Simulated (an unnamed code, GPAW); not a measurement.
# Optical response of a layer of Ga2SeO (model structure), part 2 of 2

Wanted: the polarisability per area and the absorbance of a Ga2SeO (model structure) sheet. The structure is a model built here, which may or may not match a known phase. The cell is first relaxed with the unnamed code.

GPAW 26.7.0; DFT, PBE, plane-wave PAW (GPAW data sets), scalar-relativistic, RPA, optical limit.

So far: Set-up; Relaxation.

**3. Ground state**

First the ground state: is it a metal or has it a gap?

This step: DFT, PBE, plane-wave PAW (GPAW data sets), scalar-relativistic, ground state (GPAW 26.7.0).

The cell differs from the one that the last finished run ended in (c 32.521 → 20.713 Å).

File gs.py:

```python
from ase import Atoms
from ase.dft.bandgap import bandgap
from gpaw import GPAW, PW, FermiDirac

atoms = Atoms(['Se', 'Ga', 'Ga', 'O'],
              cell=[[3.462786737600, 0.000000002893, 0.000000000000],
                    [-1.731393371306, 2.998861281203, 0.000000000000],
                    [0.000000000000, 0.000000000000, 20.713161880000]],
              scaled_positions=[[0.000000000000, 1.000000000000, 0.395298104600],
                                [0.666666666667, 0.333333333333, 0.579468193600],
                                [0.666666666667, 0.333333333333, 0.459385556700],
                                [0.000000000000, 1.000000000000, 0.604701895400]],
              pbc=[True, True, False])
atoms.calc = GPAW(mode=PW(400), xc='PBE', kpts={'size': (7, 7, 1), 'gamma': True},
                  occupations=FermiDirac(0.05), maxiter=150, txt='gs.txt')
print('energy (eV)', atoms.get_potential_energy())
print('Fermi level (eV)', atoms.calc.get_fermi_level())
print('valence electrons', atoms.calc.get_number_of_electrons())
print('gap (eV)', bandgap(atoms.calc, output=None)[0])
print('direct gap (eV)', bandgap(atoms.calc, direct=True, output=None)[0])
atoms.calc.write('gs.gpw')
```

On the command line:

```
OMP_NUM_THREADS=1 python gs.py
```

Numbers of over 12 decimals in the logs are rounded to 6 here.

What it wrote:

```text
__  _  _
 | _ |_)|_||  |
 |__||  | ||/\| - 26.7.0

Versions:
  Python: 3.12.14
  ASE:    3.29.0
  Numpy:  2.5.5
  Scipy:  1.18.1
  Libxc:  7.0.0

Input parameters:
  mode=PW(ecut=400.0),
  kpts=MonkhorstPack(size=(7, 7, 1), gamma=True),
  maxiter=150,
  occupations=Occupations(name='fermi-dirac', width=0.05, fixmagmom=False),
  xc=XC(name='PBE')

Diagonalizing LCAO Hamiltonian
Converting LCAO to pw mode

        O

                Ga

        Se      Ga

Atoms  # Å, Bohr magnetons
|   | symbol |         x |        y |         z |    initial magnetic moments |
| 0 |     Se | -1.731393 | 2.998861 |  8.187874 | ( 0.0000,  0.0000,  0.0000) |
| 1 |     Ga |  1.731393 | 0.999620 | 12.002618 | ( 0.0000,  0.0000,  0.0000) |
| 2 |     Ga |  1.731393 | 0.999620 |  9.515327 | ( 0.0000,  0.0000,  0.0000) |
| 3 |      O | -1.731393 | 2.998861 | 12.525288 | ( 0.0000,  0.0000,  0.0000) |

Unit cell  # Å
| periodic |         x |        y |         z |   lengths |     angles |
|      yes |  3.462787 | 0.000000 |  0.000000 |  3.462787 |  90.000000 |
|      yes | -1.731393 | 2.998861 |  0.000000 |  3.462787 |  90.000000 |
|       no |  0.000000 | 0.000000 | 20.713162 | 20.713162 | 120.000000 |

Number of symmetries: 6
Symmetry operations  # r_c * U_cc + t_c -> r_c
|   | kind |            matrix            |
| 0 |  σ   |  1, 1, 0,  0,-1, 0,  0, 0, 1 |
| 1 |  E   |  1, 0, 0,  0, 1, 0,  0, 0, 1 |
| 2 |  C3  |  0, 1, 0, -1,-1, 0,  0, 0, 1 |
| 3 |  σ   |  0,-1, 0, -1, 0, 0,  0, 0, 1 |
| 4 |  σ   | -1, 0, 0,  1, 1, 0,  0, 0, 1 |
| 5 |  C3  | -1,-1, 0,  1, 0, 0,  0, 0, 1 |

BZ-sampling:
  Number of BZ points: 49
  Number of IBZ points: 8

  Monkhorst-Pack size: [7, 7, 1]
  Monkhorst-Pack shift: [0, 0, 0]

K-points  # in reciprocal-cell coordinates
|   |                                coordinates |     weight |
| 0 | (  0.00000000,   0.00000000,   0.00000000) | 0.02040816 |
| 1 | (  0.14285714,   0.00000000,   0.00000000) | 0.12244898 |
| 2 | (  0.28571429,  -0.14285714,   0.00000000) | 0.12244898 |
| 3 | (  0.28571429,   0.00000000,   0.00000000) | 0.12244898 |
| 4 | (  0.42857143,  -0.14285714,   0.00000000) | 0.24489796 |
| 5 | (  0.42857143,   0.00000000,   0.00000000) | 0.12244898 |
| 6 | (  0.42857143,   0.28571429,   0.00000000) | 0.12244898 |
| 7 | (  0.42857143,   0.42857143,   0.00000000) | 0.12244898 |

Plane wave coefficients: 3929
Cutoff: 400.0 eV

Spin-components: 1 (collinear spins)
Bands:           15
Projectors:      20
Spin-degeneracy: 2
Datatype:        complex128

Parallelization:
  kpt:    1
  domain: 1
  band:   1

Density:
  Valence electrons: 18.0
  Components: 1
  Grid points: [16 16 96]
  Charge: 0.0  # |e|

Potential:
  Grid points: [16 16 96]

species:
  Se:
    name:    Selenium
    id:
    Z:       34.0
    valence: 6
    core:    28
    charge:  0.0  # [|e|]
    compensation charges:
      type: gauss
      rc: 0.27  # [Å]
      lmax: 2
    cutoffs:
      filter: 1.77  # [Å]
      core: 2.67  # [Å]
    projectors
    | kind |    occ | energy [eV] | rcut [Å] |
    |   4s |  2.000 |     -17.277 |    0.847 |
    |   4p |  4.000 |      -6.512 |    1.005 |
    |    s |        |       9.935 |    0.847 |
    |    p |        |      20.699 |    1.005 |
    |    d |        |       0.000 |    0.847 |

    Using partial waves for Se as LCAO basis

  Ga:
    name:    Gallium
    id:
    Z:       31.0
    valence: 3
    core:    28
    charge:  0.0  # [|e|]
    compensation charges:
      type: gauss
      rc: 0.37  # [Å]
      lmax: 2
    cutoffs:
      filter: 2.06  # [Å]
      core: 4.17  # [Å]
    projectors
    | kind |    occ | energy [eV] | rcut [Å] |
    |   4s |  2.000 |      -8.945 |    1.164 |
    |   4p |  1.000 |      -2.580 |    1.164 |
    |    s |        |      18.266 |    1.164 |
    |    p |        |      24.631 |    1.164 |
    |    d |        |       0.000 |    1.164 |

    Using partial waves for Ga as LCAO basis

  O:
    name:    Oxygen
    id:
    Z:       8.0
    valence: 6
    core:    2
    charge:  0.0  # [|e|]
    compensation charges:
      type: gauss
      rc: 0.21  # [Å]
      lmax: 2
    cutoffs:
      filter: 1.17  # [Å]
      core: 0.83  # [Å]
    projectors
    | kind |    occ | energy [eV] | rcut [Å] |
    |   2s |  2.000 |     -23.961 |    0.688 |
    |   2p |  4.000 |      -9.029 |    0.598 |
    |    s |        |       3.251 |    0.688 |
    |    p |        |      18.182 |    0.598 |
    |    d |        |       0.000 |    0.619 |

    Using partial waves for O as LCAO basis

Reference energy: -173913.727490  # eV

eigensolver:
  PPCG
  Converge bands: occupied
  niter=2

density mixing:
  MSR1-Mixer
  Pratt-step length: 0.05
  Maximum mixing coefficient: 0.75
  Old densities: 10
  SVD Regularization: 0.005
  Good broyden scale: 1.0
  Trust region scale: 1.0
  Backstep threshold: 4.0
  History deletion threshold: 6.0
  Fourier metric: weight=20.0, sigma=0.015

occupation numbers:
  Fermi-Dirac:
    width: 0.0500  # eV

poisson solver:
  ecut: 3200.0  # eV

xc functional:
  name: PBE with 2 nearest neighbor stencil

convergence criteria:
- Maximum [total energy] change in last 3 cyles: 0.0005 eV / valence electron
- Maximum integral of absolute [dens]ity change: 0.0001 electrons / valence electron
- Maximum integral of absolute [eigenst]ate change: 4e-08 eV^2 / valence electron
maximum number of iterations: 150

SCF iterations
|iter     |      energy | eigst |  dens |
|iter:   1||  -17.259873 | -0.40 |       |
|iter:   2||  -16.876392 | -1.96 | -0.81 |
|iter:   3||  -15.976004 | -1.11 | -0.86 |
|iter:   4||  -15.978568 | -2.52 | -1.26 |
|iter:   5||  -15.987202 | -2.53 | -1.47 |
|iter:   6||  -15.930664 | -2.78 | -1.60 |
|iter:   7||  -15.929891 | -4.17 | -2.40 |
|iter:   8||  -15.929879c| -4.87 | -2.70 |
|iter:   9||  -15.929883c| -5.71 | -3.12 |
|iter:  10||  -15.929888c| -6.66 | -3.84 |
|iter:  11||  -15.929888c| -7.48c| -4.48c|

Converged in 11 steps
Energy contributions relative to reference atoms: (reference = -173913.727490)

Energy contributions:
  Kinetic:          29.409916
  Coulomb:         -24.367230
  Zero:             -0.109399
  External:          0.000000
  Xc:              -20.862880
  Entropy:          -0.000589
  Spinorbit:         0.000000
  ----------------------------
  Free energy:     -15.930183
  Extrapolated:    -15.929888

dipole moment: (-7.809461, -21.565744, 0.003185)  # |e|*Ang

Fermi level: -1.349
Eigenvalues  # (at kpt = [0.000, 0.000, 0.000])
| band index |      eig [eV] | occ [0-2] |
|          0 |       -20.442 |     2.000 |
|          1 |       -15.920 |     2.000 |
|          2 |        -8.603 |     2.000 |
|          3 |        -5.676 |     2.000 |
|          4 |        -5.006 |     2.000 |
|          5 |        -5.004 |     2.000 |
|          6 |        -3.569 |     2.000 |
|          7 |        -1.559 |     1.970 |
|          8 |        -1.559 |     1.970 |
|          9 |        -1.175 |     0.059 |
|         10 |         2.287 |     0.000 |
|         11 |         3.079 |     0.000 |
|         12 |         3.268 |     0.000 |
|         13 |         3.801 |     0.000 |
|         14 |         4.353 |     0.000 |

Gap: 0.384 eV
Transition (v -> c):
  (s=0, k=0, n=8, [0.00, 0.00, 0.00]) -> (s=0, k=0, n=9, [0.00, 0.00, 0.00])
No difference between direct/indirect transitions
vacuum-level: 3.478  # V

--- standard output ---
energy (eV) -15.929888
Fermi level (eV) -1.348936
valence electrons 18.0
gap (eV) 0.383947
direct gap (eV) 0.383947
```

Numbers from this step:

| Quantity | Value |
| --- | --- |
| energy | -15.93 eV |
| Fermi energy | -1.349 eV |
| gap on the k-mesh | 0.3839 eV |
| direct gap on the mesh | 0.3839 eV |
| electrons | 18 |

There is a gap, 0.38 eV on this mesh (points off the mesh can give less), so no carriers' term is needed.

**4. Bands for the response**

At the fixed density, many empty bands are solved on the mesh of the response, since the spectrum sums over them.

This step: DFT, PBE, plane-wave PAW (GPAW data sets), scalar-relativistic, bands at fixed density (GPAW 26.7.0).

File nscf.py:

```python
from ase.dft.bandgap import bandgap
from gpaw import GPAW, FermiDirac

calc = GPAW('gs.gpw').fixed_density(kpts={'size': (24, 24, 1), 'gamma': True}, nbands=56, convergence={'bands': 50},
                                    occupations=FermiDirac(0.001), txt='nscf.txt')
print('gap (eV)', bandgap(calc, output=None)[0])
print('direct gap (eV)', bandgap(calc, direct=True, output=None)[0])
print('top band over the Fermi level (eV)', min(calc.get_eigenvalues(kpt=k)[49] for k in range(len(calc.get_ibz_k_points()))) - calc.get_fermi_level())
calc.write('full.gpw', mode='all')
```

On the command line:

```
OMP_NUM_THREADS=1 python nscf.py
```

What it wrote:

```text
Diagonalizing LCAO Hamiltonian
Converting LCAO to pw mode
convergence criteria:
- Maximum integral of absolute [eigenst]ate change: 4e-08 eV^2 / valence electron
maximum number of iterations: 150

SCF iterations
|iter     |      energy | eigst |  dens |
|iter:   1||             | +3.59 |       |
|iter:   2||             | +2.22 |       |
|iter:   3||             | +1.18 |       |
|iter:   4||             | -0.09 |       |
|iter:   5||             | -1.19 |       |
|iter:   6||             | -2.07 |       |
|iter:   7||             | -2.86 |       |
|iter:   8||             | -3.59 |       |
|iter:   9||             | -4.25 |       |
|iter:  10||             | -4.84 |       |
|iter:  11||             | -5.37 |       |
|iter:  12||             | -5.81 |       |
|iter:  13||             | -6.23 |       |
|iter:  14||             | -6.57 |       |
|iter:  15||             | -6.91 |       |
|iter:  16||             | -7.19 |       |
|iter:  17||             | -7.48c|       |
SCF steps: 17
  __  _  _
 | _ |_)|_||  |
 |__||  | ||/\| - 26.7.0

Versions:
  Python: 3.12.14
  ASE:    3.29.0
  Numpy:  2.5.5
  Scipy:  1.18.1
  Libxc:  7.0.0

Input parameters:
  mode=PW(ecut=400.0),
  convergence={'bands': 50},
  gpts=array([16, 16, 96]),
  kpts=MonkhorstPack(size=(24, 24, 1), gamma=True),
  maxiter=150,
  nbands=56,
  occupations=Occupations(name='fermi-dirac', width=0.001, fixmagmom=False),
  parallel={},
  xc=XC(name='PBE')

--- standard output ---
gap (eV) 0.383947
direct gap (eV) 0.383947
top band over the Fermi level (eV) 18.993489
```

**5. Dielectric function, RPA**

Transitions between filled and empty bands, summed over the zone, give the optical response, so mesh, band count and broadening shape it.

The induced potential is part of this response.

This step: DFT, PBE, plane-wave PAW (GPAW data sets), scalar-relativistic, RPA, optical limit (GPAW 26.7.0).

File df.py:

```python
from gpaw.response.df import DielectricFunction

df = DielectricFunction('full.gpw', frequencies={'type': 'nonlinear', 'domega0': 0.03, 'omega2': 8},
                        ecut=50,
                        eta=0.05,
                        nbands=50,
                        truncation='2D',
                        txt='df.txt')
for direction in ['x', 'z']:
    df.get_polarizability(xc='RPA', direction=direction, filename=f'df_{direction}.csv')
```

On the command line:

```
OMP_NUM_THREADS=1 python df.py
```

What it wrote:

```text
Using integrator: PointIntegrator
NonLinearFrequencyDescriptor(from 0.000 to 40.525 eV, 437 points)
Nonperiodic BCs:  [False False  True]
Using integrator: PointIntegrator
NonLinearFrequencyDescriptor(from 0.000 to 40.525 eV, 437 points)
Nonperiodic BCs:  [False False  True]

Calculating chi0 body with:
    Ground state adapter containing:
    Number of spins: 1
    Number of kpoints: 576
    Number of irreducible kpoints: 61
    Number of completely occupied states: 9
    Number of partially occupied states: 9

    Linear response parametrization:
    q_c: [0.0, 0.0, 0.0]
    Number of frequency points: 437
    Planewave cutoff: 50.0
    Number of bands: 50
    Number of planewaves: 137
    Broadening (eta): 0.05

Integrating chi0 body.

Symmetries of q_c:
    Direct symmetries (Uq -> q): 6
    Indirect symmetries (TUq -> q): 6
In total 12 allowed symmetries.

61 groups of equivalent kpoints. 89.409722% reduction.

Integral kind: spectral function

Calculating chi0 optical extensions with:
    Ground state adapter containing:
    Number of spins: 1
    Number of kpoints: 576
    Number of irreducible kpoints: 61
    Number of completely occupied states: 9
    Number of partially occupied states: 9

    Linear response parametrization:
    Number of frequency points: 437
    Planewave cutoff: 50.0
    Number of bands: 50
    Number of planewaves: 137
    Broadening (eta): 0.05
Integrating chi0 head and wings.

Symmetries of q_c:
    Direct symmetries (Uq -> q): 6
    Indirect symmetries (TUq -> q): 6
In total 12 allowed symmetries.

61 groups of equivalent kpoints. 89.409722% reduction.

Integral kind: spectral function wings
```

Numbers from this step:

* static polarisability along x: 4.774 Å

Some rows of df_x.csv (energy; Re and Im without local fields; Re and Im with them):

```text
0.000000, 5.181150, 0.000000, 4.774220, 0.000000
0.460735, 4.617873, 1.995842, 4.236246, 1.976299
0.943989, 4.049737, 0.274751, 3.613934, 0.278124
1.451455, 4.453213, 0.338360, 3.985407, 0.344432
1.984998, 5.351078, 0.364291, 4.784640, 0.360985
2.546682, 6.004201, 1.976709, 5.189304, 1.838502
3.138794, 3.667960, 3.369506, 3.196849, 2.946231
3.763875, 6.147314, 4.230819, 5.849439, 2.962217
4.424758, 2.291216, 8.197400, 2.403823, 7.117832
5.124608, 2.126159, 5.290368, 1.647452, 4.376155
5.866977, -0.874275, 6.317319, -0.428705, 5.506047
6.655862, -0.526410, 5.773377, 0.026684, 4.529854
7.495775, -2.798806, 3.450200, -1.782183, 3.527455
8.391833, -1.961669, 2.348803, -1.552360, 2.274388
9.349861, -1.637952, 1.593730, -1.352112, 1.544791
10.376517, -1.310966, 1.295276, -1.047465, 1.283856
11.479449, -1.262459, 0.992360, -1.029485, 0.996786
12.667487, -1.213969, 0.550347, -1.114822, 0.666176
13.950874, -0.940510, 0.377754, -0.895856, 0.454255
15.341572, -0.796588, 0.291894, -0.729199, 0.345575
16.853625, -0.630186, 0.255798, -0.553403, 0.290910
18.503643, -0.553946, 0.157552, -0.502051, 0.195447
```

The absorbance of the free sheet, E ∥ x has structure finer than the step of the table below, so its rows give means over 1 eV, whole bins alone (the curve runs from 0 to 19.0 eV). Peaks (eV: height): 2.8: 7.08, 4.6: 19.0, 5.2: 13.0, 5.7: 20.6, 6.7: 17.5, 7.2: 16.4, 8.3: 11.0.

Sum at mesh points, not converged in k; values under the direct gap are tails of Lorentzian lines. Absorbance of the free sheet, E ∥ x against photon energy; means over each step:

```tsv
photon energy (eV)	absorbance of the free sheet, E ∥ x (%)
1	0.272
2	1.02
3	4.92
4	9.86
5	12.6
6	15.6
7	14.7
8	10.9
9	8.51
10	7.27
11	6.82
12	6.58
13	4.91
14	3.97
15	3.31
16	2.84
17	2.74
18	2.60
```

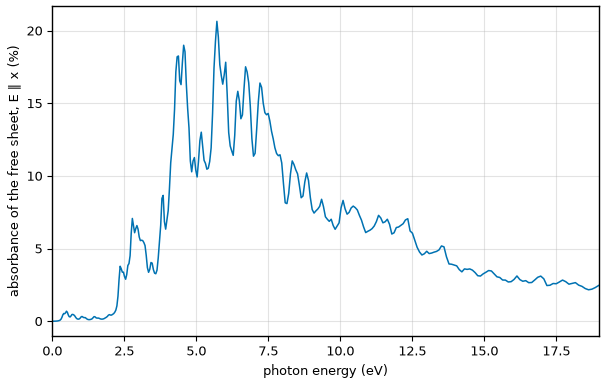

Absorbance of the free sheet, E ∥ x against photon energy.

The Im polarisability per area has structure finer than the step of the table below, so its rows give means over 1 eV, whole bins alone (the curve runs from 0 to 19.0 eV). Peaks (eV: height): E ∥ x 2.8: 4.32, 4.3: 8.20, 4.6: 8.19, 5.2: 4.57, 5.7: 7.28, 6.7: 5.03, 7.2: 4.32; E ∥ z 5.3: 0.223, 14.8: 0.874, 15.9: 1.23, 18.5: 1.02.

Sum at mesh points, not converged in k; values under the direct gap are tails of Lorentzian lines. Table of Im polarisability per area by photon energy; means over each step:

```tsv
photon energy (eV)	E ∥ x (Å)	E ∥ z (Å)
1	0.525	7.8e-4
2	0.730	0.00789
3	2.75	0.0603
4	4.33	0.0427
5	4.65	0.0844
6	4.95	0.0599
7	3.92	0.0847
8	2.44	0.0972
9	1.64	0.0928
10	1.24	0.172
11	1.05	0.274
12	0.925	0.282
13	0.626	0.313
14	0.466	0.455
15	0.359	0.804
16	0.288	1.12
17	0.261	1.02
18	0.233	0.884
```

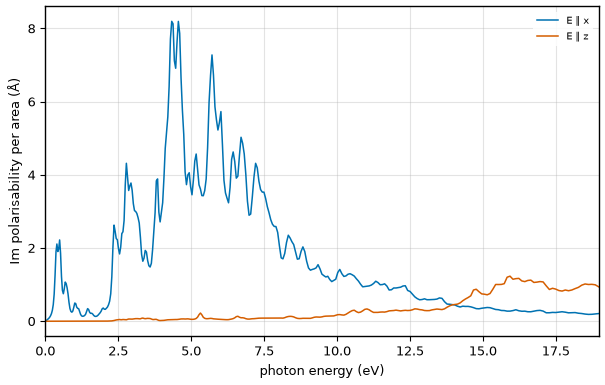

Im polarisability per area against photon energy.

**6. Outcome**

| Item | Value |
| --- | --- |
| static polarisability along x | 4.77 Å |

In words: At this level (PBE, RPA) the Ga2SeO sheet has a static in-plane polarisability of 4.77 Å and absorbs 1.2 % of green light at normal incidence. On the mesh the gap is 0.38 eV and the least direct gap 0.38 eV. Excitons and phonon-assisted transitions are missing; PBE gaps are as a rule too small, which pulls the onset down and the polarisability up. The curves end at 19 eV, about where the summed bands run out. GPAW gives the polarisability directly, with the Coulomb interaction cut off across the sheet. In this version of GPAW the matrix elements of the optical limit are incomplete, which can lower ε − 1 by up to a tenth where first-row anions or d states rule, and shift it by more in d metals. The sum runs over mesh points 0.09 Å⁻¹ apart with no interpolation, so peaks are partly noise of the mesh; over so small a direct gap single mesh points weigh heavily, so ε∞, n and their changes from run to run can be far off.

[Machine, clock and banner lines and Python warnings are left out of the logs.]

[Logs are printed without paths, hosts, clocks, repeated set-up lines and the standing remarks that a program may print on its own settings, such as how far it seeks lower states.]

[Hosts, paths, dates, database ids (printed as entryN), source tags and the programs' standing remarks are cut or masked in the printed files.]
